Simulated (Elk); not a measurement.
# SrFeO3: moments or none, part 2 of 2

Aim: find out whether SrFeO3 carries moments when they start parallel, and what they gain.

Elk 11.2.3 (patched build); PBE with U = 4.50 eV on Fe d; all-electron APW+lo, Dirac cores, scalar-relativistic bands.

So far. Step 2 (Order 1, typed as ferro +): After 25 cycles the largest moment stands at 3.69 μB.

## Step 3: Start 2: no spin polarisation

A run without seeds gives the energy of the state without moments.

The input, elk.in:

```
tasks
  0

xctype
  20

rgkmax
  7.0

nempty
  12

swidth
  0.000735

epsengy
  1e-05

maxscl
  100

lmaxi
  3

sppath
  './'

avec
  7.23540945153 0.00000000000 0.00000000000
  0.00000000000 7.23540945153 0.00000000000
  0.00000000000 0.00000000000 7.23540945153

atoms
  3
  'Sr.in'
  1
  0.0000000000 0.0000000000 0.0000000000   0.000000 0.000000 0.000000
  'Fe.in'
  1
  0.5000000000 0.5000000000 0.5000000000   0.000000 0.000000 0.000000
  'O.in'
  3
  0.0000000000 0.5000000000 0.5000000000   0.000000 0.000000 0.000000
  0.5000000000 0.0000000000 0.5000000000   0.000000 0.000000 0.000000
  0.5000000000 0.5000000000 0.0000000000   0.000000 0.000000 0.000000

ngridk
  8 8 8

dft+u
  1 1
  2 2 0.165372 0.000000
```

Run with:

```bash
OMP_NUM_THREADS=2 elk
```

Numbers of over 12 decimals in the logs are rounded to 6 here.

Log:

```text
Warning(gndstate): forces or DFT+U at lmaxo under 8 : 6
  [figures from our tests cut]: type lmaxo 8 and lmaxapw 10

--- INFO.OUT ---
┌─────────────────────────┐
│ Elk code version 11.2.3 │
└─────────────────────────┘

All units are atomic (Hartree, Bohr, etc.)

┌─────────────────────────────────────────────────┐
│ Ground-state run starting from atomic densities │
└─────────────────────────────────────────────────┘

Lattice vectors :
   7.235409452       0.000000000       0.000000000
   0.000000000       7.235409452       0.000000000
   0.000000000       0.000000000       7.235409452

Species : 1 (Sr)
 parameters loaded from : Sr.in
 name : strontium
 nuclear charge    :   -38.00000000
 electronic charge :    38.00000000
 atomic mass :    159721.4892
 muffin-tin radius :    2.600000000
 number of radial points in muffin-tin :   1193
 inner part over the whole radius :   0.9909106339E-02
 number on inner part of muffin-tin    :    847
 approximate nuclear radius :   0.8067967193E-04
 number of mesh points to nuclear radius :    415
 atomic positions (lattice), magnetic fields (Cartesian) :
  1 :   0.00000000  0.00000000  0.00000000    0.00000000  0.00000000  0.00000000

Species : 2 (Fe)
 parameters loaded from : Fe.in
 name : iron
 nuclear charge    :   -26.00000000
 electronic charge :    26.00000000
 atomic mass :    101799.2075
 muffin-tin radius :    2.038688415
 number of radial points in muffin-tin :    993
 inner part over the whole radius :   0.9910363824E-02
 number on inner part of muffin-tin    :    697
 approximate nuclear radius :   0.7160107270E-04
 number of mesh points to nuclear radius :    335
 atomic positions (lattice), magnetic fields (Cartesian) :
  1 :   0.50000000  0.50000000  0.50000000    0.00000000  0.00000000  0.00000000

Species : 3 (O)
 parameters loaded from : O.in
 name : oxygen
 nuclear charge    :   -8.000000000
 electronic charge :    8.000000000
 atomic mass :    29165.12205
 muffin-tin radius :    1.529016311
 number of radial points in muffin-tin :    593
 inner part over the whole radius :   0.9975473927E-02
 number on inner part of muffin-tin    :    406
 approximate nuclear radius :   0.5115538663E-04
 number of mesh points to nuclear radius :    175
 atomic positions (lattice), magnetic fields (Cartesian) :
  1 :   0.00000000  0.50000000  0.50000000    0.00000000  0.00000000  0.00000000
  2 :   0.50000000  0.00000000  0.50000000    0.00000000  0.00000000  0.00000000
  3 :   0.50000000  0.50000000  0.00000000    0.00000000  0.00000000  0.00000000

Total number of atoms per unit cell :    5
Total muffin-tin volume :    154.0357206
 ratio of muffin-tin to unit cell volume :   0.4066606083

Spin treatment :
 spin-unpolarised

Number of Bravais lattice symmetries :   48
Number of crystal symmetries         :   48
Crystal has inversion symmetry
Real symmetric eigensolver will be used

k-point grid :      8     8     8
k-point offset :    0.000000000       0.000000000       0.000000000
k-point set is reduced with full crystal symmetry group
Total number of k-points :       35

Muffin-tin radius times maximum |G+k| :    7.000000000
 using average radius
Maximum |G+k| for APW functions       :    3.793734710
Maximum (1/2)|G+k|²                   :    7.196211524
Maximum |G| for potential and density :    12.00000000
Constant for pseudocharge density :    8
 order of it for each species :   15  15  15
 order of it for pair densities of each species (exact exchange by exxq0 0: 15) :   15  12   5
Radial integration step length :    1

G-vector grid sizes :     28    28    28
Number of G-vectors :    11067

Maximum angular momentum used for
 APW functions            :    8
 outer part of muffin-tin :    6
 inner part of muffin-tin :    3

Number of empty states         :     60
Total number of valence states :     83
Total number of core states    :     44

Third-order local-orbitals added for an l without core states : T
Total number of local-orbitals :     55

Exchange-correlation functional :     20     0     0
 Perdew-Burke-Ernzerhof, Phys. Rev. Lett. 77, 3865 (1996)
 gradient requirement :    1
 generalised gradient approximation (GGA)

DFT+U calculation
 fully localised limit (FLL)
 see Phys. Rev. B 52, R5467 (1995)
 species : 2 (Fe), l = 2, U =   0.16537200, J =   0.00000000

Smearing type :    3
 Fermi-Dirac
Smearing width :   0.7350000000E-03
Effective electronic temperature (K) :    232.0946432

Mixing type :    3
 Broyden mixing, J. Phys. A: Math. Gen. 17, L317 (1984)

Kohn-Sham potential initialised from atomic data

┌──────────────────────────────┐
│ Self-consistent loop started │
└──────────────────────────────┘

┌─────────────────┐
│ Loop number : 1 │
└─────────────────┘

Energies :
 Fermi                       :     0.164820
 sum of occupied eigenvalues :     -2727.7349573440
 electron kinetic            :      4784.6965895660
 core electron kinetic       :      4553.7213940958
 Coulomb                     :     -9277.1649449902
 Coulomb potential           :     -7275.2544108775
 nuclear-nuclear             :     -659.97597515106
 electron-nuclear            :     -9974.7636429734
 Hartree                     :      1357.5746731343
 Madelung                    :     -5639.5377395514
 xc potential                :     -237.17713603253
 exchange                    :     -182.65249670264
 correlation                 :     -3.917873
 DFT+U                       :     0.201256
 electron entropic           :    -0.49809215677637E-03
 total energy                :     -4678.8379676777

Density of states at Fermi energy :    302.6295201
 (states/Hartree/unit cell)

Estimated indirect band gap :   0.4108928460E-03
 from k-point 9 to k-point 19
Estimated direct band gap   :   0.4793932437E-03
 at k-point 19

Charges :
 core                        :    44.00000000
 valence                     :    44.00000000
 interstitial                :    6.991072477
 muffin-tins (core leakage)
  species : 1 (Sr)
   atom 1                    :    35.92290683     (  0.2927481793E-04)
  species : 2 (Fe)
   atom 1                    :    22.91606033     ( -0.2164178845E-06)
  species : 3 (O)
   atom 1                    :    7.389986787     ( -0.9383394506E-08)
   atom 2                    :    7.389986787     ( -0.9383394506E-08)
   atom 3                    :    7.389986787     ( -0.9383394506E-08)
 total in muffin-tins        :    81.00892752
 total calculated charge     :    87.99949083
 total charge                :    88.00000000
 error                       :   0.5091738850E-03

[... earlier loops left out ...]

┌──────────────────┐
│ Loop number : 33 │
└──────────────────┘

Energies :
 Fermi                       :     0.240671
 sum of occupied eigenvalues :     -2717.2155029108
 electron kinetic            :      4790.5096082327
 core electron kinetic       :      4553.0126959833
 Coulomb                     :     -9282.3648295487
 Coulomb potential           :     -7265.0608155285
 nuclear-nuclear             :     -659.97597515106
 electron-nuclear            :     -9995.1984626947
 Hartree                     :      1372.8096082971
 Madelung                    :     -5649.8344217844
 xc potential                :     -242.66429561497
 exchange                    :     -182.84983466427
 correlation                 :     -3.939910
 DFT+U                       :     0.303675
 electron entropic           :    -0.65657803095682E-03
 total energy                :     -4678.3419474197

Density of states at Fermi energy :    389.9499265
 (states/Hartree/unit cell)

Estimated indirect band gap :   0.1890099753E-03
 from k-point 30 to k-point 11
Estimated direct band gap   :   0.9177954138E-03
 at k-point 30

Charges :
 core                        :    44.00000000
 valence                     :    44.00000000
 interstitial                :    7.128930157
 muffin-tins (core leakage)
  species : 1 (Sr)
   atom 1                    :    36.02240609     (  0.2834120757E-04)
  species : 2 (Fe)
   atom 1                    :    24.12224114     ( -0.2164208208E-06)
  species : 3 (O)
   atom 1                    :    6.908807537     ( -0.3219323919E-08)
   atom 2                    :    6.908807537     ( -0.3219323919E-08)
   atom 3                    :    6.908807537     ( -0.3219323919E-08)
 total in muffin-tins        :    80.87106984
 total calculated charge     :    87.99969776
 total charge                :    88.00000000
 error                       :   0.3022373379E-03

┌──────────────────────────────┐
│ Self-consistent loop stopped │
└──────────────────────────────┘

Warning : forces or DFT+U at lmaxo under 8 : 6

Wrote STATE.OUT
```

Elapsed: 3.6 min, on 2 threads of Arm Neoverse V2, shared host; peak memory 0.22 GiB; 7.1 min of CPU time.

This step gave:

* density of states at the Fermi level: 14.33 states/eV/cell
* final state: non-magnetic (no spin polarisation)

It lies 2690 meV a seeded atom over the first start.

## Step 4: Energies of the orders

These are free energies at a smearing of 0.02 eV, so its entropy term is in the differences. They are divided by the number of seeded atoms, so that cells of unlike size compare.

Orders:

```
               start    final state  typed order kept  energy over the lowest (meV a seeded atom)  largest sphere moment (μB)  net moment (μB a primitive cell)  DOS at the Fermi level (states/eV a primitive cell)  mesh matched  CPU time (s)
             ferro +  ferromagnetic               yes                                           0                       3.692                                 4                                               0.2036           yes         945.8
no spin polarisation   non-magnetic                 -                                        2690                           0                                 0                                                14.33           yes         425.3
```

## Step 5: Spin–orbit coupling

Orbital moments arise only with spin–orbit coupling, and measured moments hold them.

The run goes on from the saved lowest state, with the moments along the z axis of the cell.

Edit elk.in of step 3 so:

```diff
@@ -1,3 +1,4 @@
 tasks
-  0
+  1
+  15
 
@@ -15,2 +16,5 @@
 
+reducebf
+  0.6
+
 epsengy
@@ -23,2 +27,11 @@
   3
+
+spinpol
+  .true.
+
+spinorb
+  .true.
+
+cmagz
+  .true.
 
@@ -39,3 +52,3 @@
   1
-  0.5000000000 0.5000000000 0.5000000000   0.000000 0.000000 0.000000
+  0.5000000000 0.5000000000 0.5000000000   0.000000 0.000000 -0.000400
   'O.in'
```

Run with:

```bash
OMP_NUM_THREADS=2 elk
```

Log:

```text
Warning(gndstate): forces or DFT+U at lmaxo under 8 : 6
  [figures from our tests cut]: type lmaxo 8 and lmaxapw 10
Warning(chksvso): spin-orbit splittings by the second variation are low [figures from our tests cut]: local-orbitals by j (lorbdm 7 and 8, zora) mend levels alone

--- INFO.OUT ---
┌─────────────────────────┐
│ Elk code version 11.2.3 │
└─────────────────────────┘

All units are atomic (Hartree, Bohr, etc.)

┌──────────────────────────────────────────┐
│ Ground-state run resuming from STATE.OUT │
└──────────────────────────────────────────┘

Lattice vectors :
   7.235409452       0.000000000       0.000000000
   0.000000000       7.235409452       0.000000000
   0.000000000       0.000000000       7.235409452

Species : 1 (Sr)
 parameters loaded from : Sr.in
 name : strontium
 nuclear charge    :   -38.00000000
 electronic charge :    38.00000000
 atomic mass :    159721.4892
 muffin-tin radius :    2.600000000
 number of radial points in muffin-tin :   1193
 inner part over the whole radius :   0.9909106339E-02
 number on inner part of muffin-tin    :    847
 approximate nuclear radius :   0.8067967193E-04
 number of mesh points to nuclear radius :    415
 atomic positions (lattice), magnetic fields (Cartesian) :
  1 :   0.00000000  0.00000000  0.00000000    0.00000000  0.00000000  0.00000000

Species : 2 (Fe)
 parameters loaded from : Fe.in
 name : iron
 nuclear charge    :   -26.00000000
 electronic charge :    26.00000000
 atomic mass :    101799.2075
 muffin-tin radius :    2.038688415
 number of radial points in muffin-tin :    993
 inner part over the whole radius :   0.9910363824E-02
 number on inner part of muffin-tin    :    697
 approximate nuclear radius :   0.7160107270E-04
 number of mesh points to nuclear radius :    335
 atomic positions (lattice), magnetic fields (Cartesian) :
  1 :   0.50000000  0.50000000  0.50000000    0.00000000  0.00000000  0.00000000

Species : 3 (O)
 parameters loaded from : O.in
 name : oxygen
 nuclear charge    :   -8.000000000
 electronic charge :    8.000000000
 atomic mass :    29165.12205
 muffin-tin radius :    1.529016311
 number of radial points in muffin-tin :    593
 inner part over the whole radius :   0.9975473927E-02
 number on inner part of muffin-tin    :    406
 approximate nuclear radius :   0.5115538663E-04
 number of mesh points to nuclear radius :    175
 atomic positions (lattice), magnetic fields (Cartesian) :
  1 :   0.00000000  0.50000000  0.50000000    0.00000000  0.00000000  0.00000000
  2 :   0.50000000  0.00000000  0.50000000    0.00000000  0.00000000  0.00000000
  3 :   0.50000000  0.50000000  0.00000000    0.00000000  0.00000000  0.00000000

Total number of atoms per unit cell :    5
Total muffin-tin volume :    154.0357206
 ratio of muffin-tin to unit cell volume :   0.4066606083

Spin treatment :
 spin-polarised
 spin-orbit coupling
 global magnetic field (Cartesian) :    0.000000000       0.000000000       0.000000000
 collinear magnetisation in z-direction

Number of Bravais lattice symmetries :   48
Number of crystal symmetries         :    8
Crystal has inversion symmetry
Real symmetric eigensolver will be used

k-point grid :      8     8     8
k-point offset :    0.000000000       0.000000000       0.000000000
k-point set is reduced with full crystal symmetry group
Total number of k-points :       90

Muffin-tin radius times maximum |G+k| :    7.000000000
 using average radius
Maximum |G+k| for APW functions       :    3.793734710
Maximum (1/2)|G+k|²                   :    7.196211524
Maximum |G| for potential and density :    12.00000000
Constant for pseudocharge density :    8
 order of it for each species :   15  15  15
 order of it for pair densities of each species (exact exchange by exxq0 0: 15) :   15  12   5
Radial integration step length :    1

G-vector grid sizes :     28    28    28
Number of G-vectors :    11067

Maximum angular momentum used for
 APW functions            :    8
 outer part of muffin-tin :    6
 inner part of muffin-tin :    3

Number of empty states         :     60
Total number of valence states :    166
Total number of core states    :     44

Third-order local-orbitals added for an l without core states : T
Total number of local-orbitals :     55

Exchange-correlation functional :     20     0     0
 Perdew-Burke-Ernzerhof, Phys. Rev. Lett. 77, 3865 (1996)
 gradient requirement :    1
 generalised gradient approximation (GGA)

DFT+U calculation
 fully localised limit (FLL)
 see Phys. Rev. B 52, R5467 (1995)
 species : 2 (Fe), l = 2, U =   0.16537200, J =   0.00000000

Smearing type :    3
 Fermi-Dirac
Smearing width :   0.7350000000E-03
Effective electronic temperature (K) :    232.0946432

Mixing type :    3
 Broyden mixing, J. Phys. A: Math. Gen. 17, L317 (1984)

Potential read in from STATE.OUT

┌──────────────────────────────┐
│ Self-consistent loop started │
└──────────────────────────────┘

[... earlier loops left out ...]

┌──────────────────┐
│ Loop number : 19 │
└──────────────────┘

Energies :
 Fermi                       :     0.256133
 sum of occupied eigenvalues :     -2717.9753579147
 electron kinetic            :      4790.8446395142
 core electron kinetic       :      4552.9581074168
 Coulomb                     :     -9282.7051234109
 Coulomb potential           :     -7265.9593895278
 nuclear-nuclear             :     -659.97597515106
 electron-nuclear            :     -9994.9528252490
 Hartree                     :      1372.2236769891
 Madelung                    :     -5649.7254286470
 xc potential                :     -242.55934933710
 xc effective B-field        :    -0.301259
 external B-field            :      0.000000
 exchange                    :     -183.00650082950
 correlation                 :     -3.927762
 DFT+U                       :     0.352264
 electron entropic           :    -0.12392433771050E-04
 total energy                :     -4678.4424950565
 (external B-field energy excluded from total)

Density of states at Fermi energy :    5.599703678
 (states/Hartree/unit cell)

Estimated indirect band gap :   0.4116905377E-02
 from k-point 23 to k-point 28
Estimated direct band gap   :   0.1948415496E-01
 at k-point 86

Charges :
 core                        :    44.00000000
 valence                     :    44.00000000
 interstitial                :    7.195394856
 muffin-tins (core leakage)
  species : 1 (Sr)
   atom 1                    :    36.03259319     (  0.2842009587E-04)
  species : 2 (Fe)
   atom 1                    :    23.95480977     ( -0.2164204354E-06)
  species : 3 (O)
   atom 1                    :    6.939082482     ( -0.2378400588E-08)
   atom 2                    :    6.939082482     ( -0.2378400588E-08)
   atom 3                    :    6.939037219     ( -0.2374656471E-08)
 total in muffin-tins        :    80.80460514
 total calculated charge     :    87.99962000
 total charge                :    88.00000000
 error                       :   0.3799958877E-03

Moments :
 interstitial                :   0.1365266532
 muffin-tins
  species : 1 (Sr)
   atom 1                    :   0.8999618875E-02
  species : 2 (Fe)
   atom 1                    :    3.689459581
  species : 3 (O)
   atom 1                    :   0.5448907795E-01
   atom 2                    :   0.5448907795E-01
   atom 3                    :   0.5378218618E-01
 total in muffin-tins        :    3.861219542
 total moment                :    3.997746195

┌──────────────────────────────┐
│ Self-consistent loop stopped │
└──────────────────────────────┘

Warning : forces or DFT+U at lmaxo under 8 : 6

Wrote STATE.OUT
```

Wall time 23 min (2 threads); peak memory 0.32 GiB; 45 min of CPU time.

Spin moment in the muffin-tin sphere by atom:

```
atom  spin moment in the muffin-tin sphere (μB)
 Sr1                                       0.01
 Fe2                                       3.69
  O3                                       0.05
  O4                                       0.05
  O5                                       0.05
```

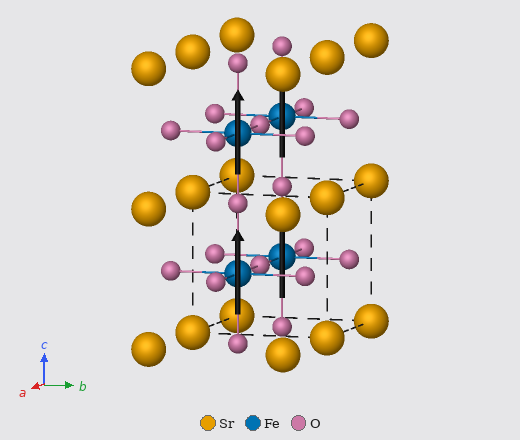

Spin moment in the muffin-tin sphere as arrows, the longest 3.69 μB. Up and down stand for the sign. Arrows give size and sign along the axis of quantisation, drawn up and down the page. 2×1×2 cells are drawn. Some periodic images of atoms are drawn too.

Numbers from this step:

```
density of states at the Fermi level : 0.2058 states/eV/cell
moment between the spheres           : 0.1365 μB
magnetization                        : 3.998 μB
final state                          : ferromagnetic
```

Orbital moment <L> in the sphere by atom:

```
atom  x (μB)  y (μB)   z (μB)    size
 Sr1  0.0000  0.0000   0.0001  0.0001
 Fe2  0.0000  0.0000   0.0091  0.0091
  O3  0.0000  0.0000   0.0026  0.0026
  O4  0.0000  0.0000   0.0026  0.0026
  O5  0.0000  0.0000  -0.0007  0.0007
```

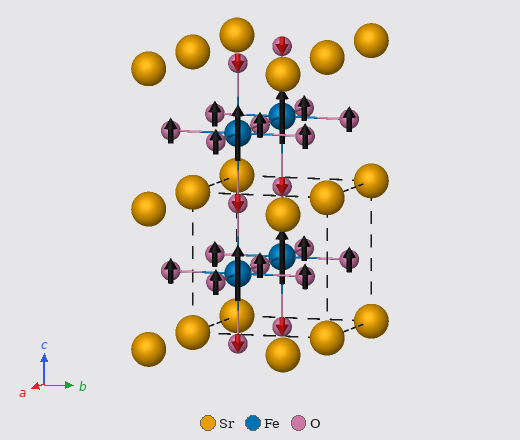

Orbital moment <L> in the sphere as arrows, the longest 0.0091 μB. Each arrow also spans its atom, so small moments look longer than they are. The two directions have two colours. 2×1×2 cells are drawn. Some periodic images of atoms are drawn too.

## Step 6: Outcome

```json
{"lower run": "with moments", "largest site moment": "3.69 μB", "run without spin seeds, over the lowest": "2690 meV a seeded atom", "with spin–orbit coupling: largest spin moment and its orbital moment": "3.69 and 0.00908 μB"}
```

In words: The crystal holds moments, up to 3.69 μB, and gains 2690 meV a seeded atom by them. Under a U a spinless open shell is left with part-filled orbitals, which the U penalises, so its energy is no clean measure of what the moments gain. The orbital moment is almost quenched. No antiferromagnetic order was tried, so the session says nothing on how the moments order. Computed site moments are spin alone, inside the muffin-tin sphere; measured ones also hold the orbital part and what lies outside the sphere, and fluctuations can lower them. With a GGA and lmaxo under 10 this build's totals carry angular errors that reach some ten meV an atom in oxides, so smaller differences are in doubt. Under a U a part-filled d shell can order its orbitals; no such lower state was searched for, and the cell's symmetry can forbid it.

Computed beside measured:

```
        quantity  measured  PBE with U = 4.50 eV on Fe d
moment (Fe) (μB)      2.96                3.69 (+24.7 %)
```

Measured values from arxiv:1207.0921 (2012).

How well it matches: The moment is off by +24.7 %. No cell relaxation is part of this session.

[Logs and program files are shortened in this print: banners, set-up blocks, solver, clock and traceback lines can be left out without a mark of their own.]

[Logs are printed without paths, hosts, clocks, repeated set-up lines and the standing remarks that a program may print on its own settings, such as how far it seeks lower states.]

[Hosts, paths, dates, database ids (printed as entryN), source tags and the programs' standing remarks are cut or masked in the printed files.]

[Where a cell is said to come from a database of computed structures, the database is the Materials Project.]
